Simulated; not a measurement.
# Zr_Si (+1) in a 108-atom cell of SiC (P6_3mc), part 2 of 2

How does the lattice of SiC (P6_3mc) respond to Zr_Si at charge +1, and which states lie at the filling edge? The model is a cell of 108 host atoms with 1 Si taken out and 1 Zr put in.

Plane-wave PAW DFT, r2SCAN; relaxation and single points of a defect supercell at fixed charge in a uniform background.

So far: The structure; Relaxing the atoms, r2SCAN.

## (3) Single point

Level of this step: plane-wave PAW DFT, r2SCAN; single point of a charged defect supercell on the structure relaxed with r2SCAN; PAW set soft_1.

The relaxed structure is kept and the sampling changed to a 2×2×2 shifted mesh. This run also reports how far each state near the gap is spread, and the spin density at the nuclei.

The sampling is now a 2×2×2 shifted mesh.

File qp1_M1.point/input.yaml:

```yaml
crystal:
  checkpoint: "../qp1_M1.relax.run"
  host: checkpoint
total_charge: 1
basis:
  ecutwfc: 500
  xc_grid: 2
hamiltonian:
  xc: r2scan
  pseudopotentials: { kind: paw, paw: { folder: soft_1 } }
kpoints:
  mp_grid: { grid: [2, 2, 2], shift: [0.5, 0.5, 0.5] }
magnetization:
  spin_polarized: true
  initial_magnetization: 1
  spin_locking: { lock_magnetization: hard }
scf:
  occupations: { method: fermi_dirac, width: 0.01 }
  max_iter: 80
output:
  forces: true
  eigenvalues: true
  charged_corrections:
    epsilon: [7.09, 7.09, 7.35]
    static_epsilon: [10.43, 10.43, 10.95]
    defect_position: [0.666667, 0.666667, 0.499722]
  eigenstates: { localisation: true }
  populations: true
  efg: {}
checkpoint:
  read: "../qp1_M1.relax.run"
  write: "../qp1_M1.point.run"
  compress: false
  write_wavefunctions: false
  write_every: 100000
```

Run with:

```
$ dft run input.yaml --threads 4 --pin off --max-ram 15073MiB --backend cpu --events-out ev --progress --plain --runs-dir out
```

Numbers of over 12 decimals in the logs are rounded to 6 here.

What it wrote:

```text
[...]
crystal.checkpoint: the structure is that of <dir>, a `relax` run, at its step 25: its result, under r2scan at a charge of 1 e; 108 atoms read, 0 with a starting moment; crystal.structure_sha256 for this input is
Zr: output.efg is read without spin–orbit coupling, which moves field gradients at and beside such atoms by some per cent and up to a factor of two; PAW files take it under magnetization.noncollinear and magnetization.spin_orbit
[...]
Crystal: 108 atoms, lattice volume = 1116.095 Å³
Basis set: ecut = 500 eV, 28399 PW (Γ), exchange–correlation on 144×144×240 points (8 copies of the dense FFT grid, shifted against one another)
Bands: 328, of which v1, the nominal top of the filled ones, is band 220 counted from 1 (219 counted from 0)
Symmetry: 1 space group operations
[...]
k-points: 4 of 8 (time reversal used)
[...]
Stability of the state it starts from, as read at its close in the collinear treatment: not read, because the mixer in use, unlike msr1, does not test its closes by its own steps (another_mixer); its run was given moments
Starting moments: Σ|m| = 1 μB on 108 of 108 sites; this step starts from the density that it was given
[...]
SCF iter  13: F=-51695.033680 eV  HF=-51695.033680 eV  |F-HF|=1.59e-9  |Δ(HF+E_count)|=   1.35e-8  Δρ=4.64e-7 (↑4.56e-7 ↓4.64e-7)  dr2=7.42e-9  dr2_τ=3.60e-11  dr2_m=1.03e-10  M=1.000 μB ∫|m|=1.154 μB  ethr=6.31e-12  ⟨swp⟩=3.0  Hψ=5854  notcnv=0
SCF 1 converged in 13 iterations: F = -51695.033680 eV  dr2 = 7.42e-9
[...]
this state was not tested for a lower state beside it, because the mixer in use, unlike msr1, does not test its closes by its own steps (another_mixer; see scf.mixing.algorithm and scf.lower_state_search)
SCF converged after 13 iterations
Magnetization: 1.0000 μB (220.0000 up, 219.0000 down)
Absolute magnetization: 1.1580 μB (∫|ρ↑−ρ↓|, with the PAW one-centre terms)
[...]
Per-site moments (μB) at R_I (Å): [(0.000224615, 0.775626), (-0.000168934, 0.775096), (9.06447629879022e-5, 0.775440), [... 105 left out ...]
Free energy (F): -51695.033680 eV
[...]
Internal energy: -51695.027248 eV  (E = F + TS)
E sigma→0 (E₀):  -51695.030464 eV
Entropy (-TS):   -0.006432 eV (-0.060 meV/atom)
Fermi energy:    9.525698 (↑ 10.798636, ↓ 9.524844) eV
[...]
--- Forces (eV/Å), atoms counted from 1 ---
  atom   1  Si     0.02523838    -0.01291715    -0.00276928
  atom   2  Si    -0.06078205     0.04607085     0.06999651
  [... 2 atoms left out ...]
  atom   5  Si     0.02458941    -0.14399010     0.00590892
  [... 23 atoms left out ...]
  atom  29  Si     0.05035620     0.00648217    -0.01466306
  [... 23 atoms left out ...]
  atom  53  Si     0.14857223     0.05508667    -0.00128448
  [... 5 atoms left out ...]
  atom  59  C     -0.25692857    -0.10917634    -0.18585299
  [... 11 atoms left out ...]
  atom  71  C     -0.19317772     0.13304911     0.01216332
  [... 5 atoms left out ...]
  atom  77  Si     0.03191152    -0.10501167     0.04039304
  [... 11 atoms left out ...]
  atom  89  Si     0.02975562    -0.05574318    -0.02349302
  [... 11 atoms left out ...]
  atom 101  Zr     0.28887936    -0.13977797     0.29519330
  [... 2 atoms left out ...]
  atom 104  C      0.09413384    -0.07826770     0.11499216
  [... 2 atoms left out ...]
  atom 107  C     -0.03962718     0.26093945    -0.13108620
  [... 1 atom left out ...]
  max |Σ_I F_I| component: 5.19e-2 eV/Å
--- PAW observables at the nuclei: V_zz in 10²¹ V/m², potentials from the cell's mean, atoms counted from 1 ---
  [... 8 lines on atoms farther from the defect left out ...]
  atom   5  Si V_zz =    -0.965398   η = 0.2690   by run symmetry: allowed
            electrostatic potential = -1361.627761 V   contact ρ = 12850.619410 e/Å³   contact ρ_s (e/Å³): all electrons -0.016202, valence -0.015473
  [... 46 lines on atoms farther from the defect left out ...]
  atom  29  Si V_zz =    -0.793823   η = 0.7592   by run symmetry: allowed
[...]
atom  53  Si V_zz =    -1.021079   η = 0.2276   by run symmetry: allowed
[...]
atom  59  C  V_zz =    -1.587569   η = 0.1292   by run symmetry: allowed
[...]
atom  71  C  V_zz =    -1.717803   η = 0.0137   by run symmetry: allowed
[...]
atom  77  Si V_zz =    -1.021398   η = 0.3175   by run symmetry: allowed
[...]
atom  89  Si V_zz =    -0.809340   η = 0.7439   by run symmetry: allowed
[...]
atom 101  Zr V_zz =    +1.306481   η = 0.4091   by run symmetry: allowed
[...]
atom 104  C  V_zz =    +0.408659   η = 0.0376   by run symmetry: allowed
[...]
atom 107  C  V_zz =    -1.581293   η = 0.1205   by run symmetry: allowed
[...]
F Makov-Payne    = n/a  (the rows are of the electrons' constant alone; dft place-levels tells what screens the charge)
[...]
--- Band table (eV; the first three rows and the last of 8) ---
[...]
[... further k-points left out ...]
--- Löwdin populations: 108 sites ---
  site symbol       q [e]    m [muB]
     0     Si      2.9246    -0.0010
     1     Si      2.9296    -0.0008
  [... 2 atoms left out ...]
     4     Si      2.9488    -0.0004
  [... 23 atoms left out ...]
    28     Si      2.9430    -0.0002
  [... 23 atoms left out ...]
    52     Si      2.9491    -0.0005
  [... 5 atoms left out ...]
    58      C      4.9536     0.0261
  [... 11 atoms left out ...]
    70      C      4.9509     0.0252
  [... 5 atoms left out ...]
    76     Si      2.9453    -0.0000
  [... 11 atoms left out ...]
    88     Si      2.9435    -0.0002
  [... 11 atoms left out ...]
   100     Zr     10.8856     0.0845
  [... 2 atoms left out ...]
   103      C      4.8698     0.3126
  [... 2 atoms left out ...]
   106      C      4.9541     0.0238
  [... 1 atom left out ...]
  spilling = 0.009912 (of n_electrons = 439.000000)
```

Run time: 11 min. Hardware: 4 threads of Arm Neoverse V1, shared host; peak memory 9.3 GiB.

Under r2SCAN at a 2×2×2 shifted mesh the largest force component on this structure is 0.30 eV/Å, so it isn't at rest in these settings.

From eigenstates.tsv, first k-point; energies on the run's zero. The participation number counts the atoms that a state is spread over, of 108; bands count from 0.

```tsv
spin	band	energy (eV)	occupation	participation	largest share on	share
down	213	8.951	1.00	56.7	C59	0.07
down	214	9.033	1.00	54.3	C71	0.07
down	215	9.052	1.00	57.3	C107	0.06
down	216	9.160	1.00	43.8	C107	0.07
down	217	9.218	1.00	63.4	C59	0.04
down	218	9.281	1.00	73.7	C71	0.03
down	219	9.594	0.00	9.6	C104	0.28
down	220	12.298	0.00	57.3	Zr101	0.08
down	221	12.321	0.00	60.7	Zr101	0.08
down	222	12.501	0.00	33.2	Zr101	0.14
down	223	12.592	0.00	42.9	Zr101	0.12
up	214	8.989	1.00	57.8	C71	0.06
up	215	9.014	1.00	49.3	C107	0.07
up	216	9.123	1.00	65.4	C71	0.04
up	217	9.149	1.00	59.7	C107	0.06
up	218	9.222	1.00	41.9	C59	0.08
up	219	9.310	1.00	71.3	C107	0.04
up	220	12.285	0.00	53.9	Zr101	0.09
up	221	12.307	0.00	57.6	Zr101	0.08
up	222	12.486	0.00	32.1	Zr101	0.15
up	223	12.570	0.00	39.7	Zr101	0.13
up	224	12.830	0.00	70.0	Zr101	0.07
```

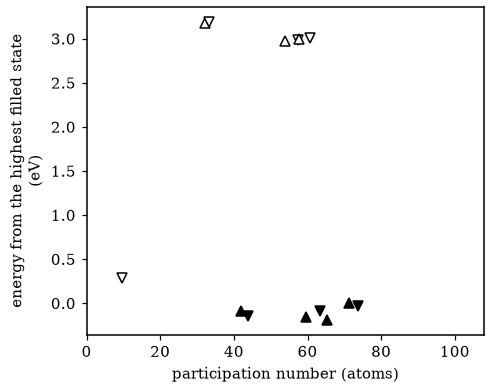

States next to the filling edge at the first k-point: energy against spread. Filled marks are occupied, open marks empty; triangles up and down are the spins.

Valence electrons by atom (Löwdin), nearest atoms first, with the excess over far atoms of the same element, which can also hold differences between inequivalent host sites (the log counts sites from 0):

```tsv
atom	distance from the centre (Å)	electrons	excess
Zr101	0.13	10.886	-
C107	2.04	4.954	-0.017
C59	2.05	4.954	-0.018
C71	2.06	4.951	-0.020
C104	2.26	4.870	-0.101
Si29	3.10	2.943	0.009
Si89	3.10	2.943	0.010
Si5	3.10	2.949	0.015
```

The largest moments in the atoms' spheres: C104 0.19, Zr101 0.05, C70 0.04, C58 0.04, C106 0.04, C59 0.02 μB.

Isotropic hyperfine couplings from the contact spin densities (Fermi contact term with core polarisation, no dipolar part), the largest:

```tsv
atom	isotope	distance from the centre (Å)	contact spin density (e/Å³)	A (MHz)
C104	13C	2.26	0.243	40.5
Si62	29Si	3.18	-0.132	17.3
Si50	29Si	3.18	-0.129	17.0
Si98	29Si	3.18	-0.128	16.9
Zr101	91Zr	0.13	0.167	-10.3
C70	13C	4.81	0.0509	8.5
C58	13C	4.81	0.0484	8.1
C106	13C	4.81	0.0472	7.9
Si52	29Si	5.36	-0.0481	6.3
Si100	29Si	5.36	-0.0477	6.3
```

From the caveats of place-levels on the r2SCAN run of this state at a 2×2×2 shifted mesh, each cut to its opening words:

- charge +1 (1 μB): it parts from the run at its places by a charge that spreads by about 3.2 Å along one vector (2.6 Å or more is wide), by its potential at epsilon [7.09, 7.09, [...]
- charge +1 (1 μB): a band-filling correction moves a carrier to the host's band edge, which changes its energy by -0.182 eV
- charge +1 (1 μB): its alignment with the host at atomic sites is doubtful: the mean over the far sites moves by +0.0623 eV from their farther parts to their nearer, more than [...]
- charge +1 (1 μB): its sublattices stand up to 0.0259 Å off the host's, which by the two runs' forces adds about +0.01 eV to its energy against the host's, and moves the band [...]
- charge +1 (1 μB): flagged: stability check not made

## (4) Results

```yaml
charge: +1
total_moment: 1.00 μB, locked in the input
energy_gained_in_the_first_finished_relaxation_of_this_state_as_set_up: 6.11 eV, from the randomly displaced start
largest_displacement_from_the_ideal_sites: 0.36 Å
neighbours_of_zr101: C 2.09, C 2.10, C 2.11, C 2.13, Si 3.06, Si 3.08, Si 3.08, Si 3.09, Si 3.10, Si 3.10, Si 3.11, Si 3.12, Si 3.12 Å
move_of_zr101_off_its_site: 0.13 Å
states_at_the_filling_edge: filled in part
largest_moment_in_an_atom_s_sphere: 0.19 μB on C104
```

**Reading.** At charge +1 the cell relaxes by 6.11 eV from its start (a figure that depends in part on that start) in its first finished relaxation; after the last one (r2SCAN) atoms stand up to 0.36 Å from the ideal sites. place-levels (r2SCAN) holds charge +1 at 1 μB, and puts (+1/0) at -0.18 eV (with band filling) above the valence top, with a gap of 2.37 eV. The energy fell by 6.108 eV from the randomly displaced start; against the sites as typed, C104 ends farthest off, by 0.36 Å, once the mean shift is taken out. Against a neutral run at the same places, place-levels reads the difference in charge as wide (3.25 Å where it is widest against the cell, wide from 2.62 Å); the carrier so read can be that of either run. Under r2SCAN at a 2×2×2 shifted mesh, some levels at the filling edge are filled in part, under a smearing of 0.01 eV. Under r2SCAN at a 2×2×2 shifted mesh, the place-levels run that reads this state adds a band-filling term of -0.18 eV, which it does where it finds carriers beyond a band edge of the host. Limits: r2SCAN makes the gap too small and tends to spread out bound carriers; force components of up to 0.30 eV/Å remain in a run at the final settings.

[Logs are printed without paths, hosts, clocks, repeated set-up lines and the standing remarks that a program may print on its own settings, such as how far it seeks lower states.]

[Hosts, paths, dates, database ids (printed as entryN), source tags and the programs' standing remarks are cut or masked in the printed files.]

[A defect's name tells the site on which it was built; relaxed atoms can leave that site.]

[For some hosts the program warned that the k-mesh of the response run may be too coarse for force constants and the static dielectric constant; such warnings are not shown here.]
